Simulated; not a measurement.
# Sr₂FeO₄: which moments are parallel?

Sr₂FeO₄, tetragonal, space group I4/mmm (No. 139). Collinear spins, LDA+U. Arrows show the moments; their direction in space is only a way to draw them. Other atoms are drawn small. Thin lines mark a cell that repeats in the calculation.

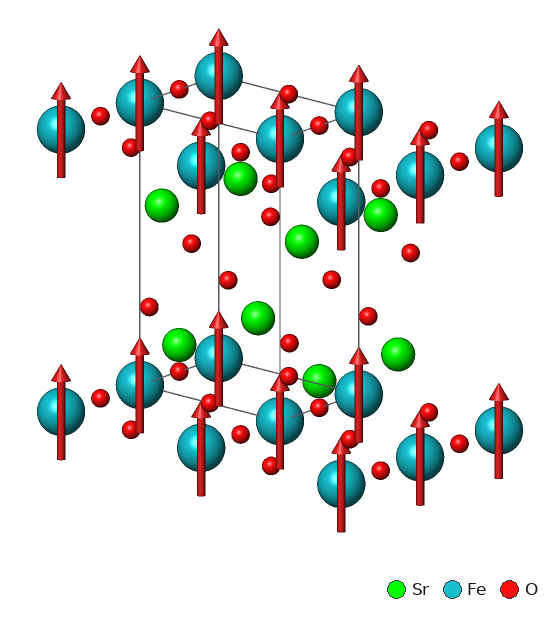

The Fe atoms carry 3.33 μB each, as the program attributes them to the atoms. The cell that ran holds one such atom, so the moments of all Fe atoms are parallel by construction. One run doesn't tell whether another order has a lower energy.

Measured cost: 2.7 min on 4 threads of AMD EPYC 9R14 (Zen 4), shared host (SCF, LDA+U, spin-polarised, Sr2FeO4, 7 atoms, k-mesh 12×12×12, cutoff 420 eV).
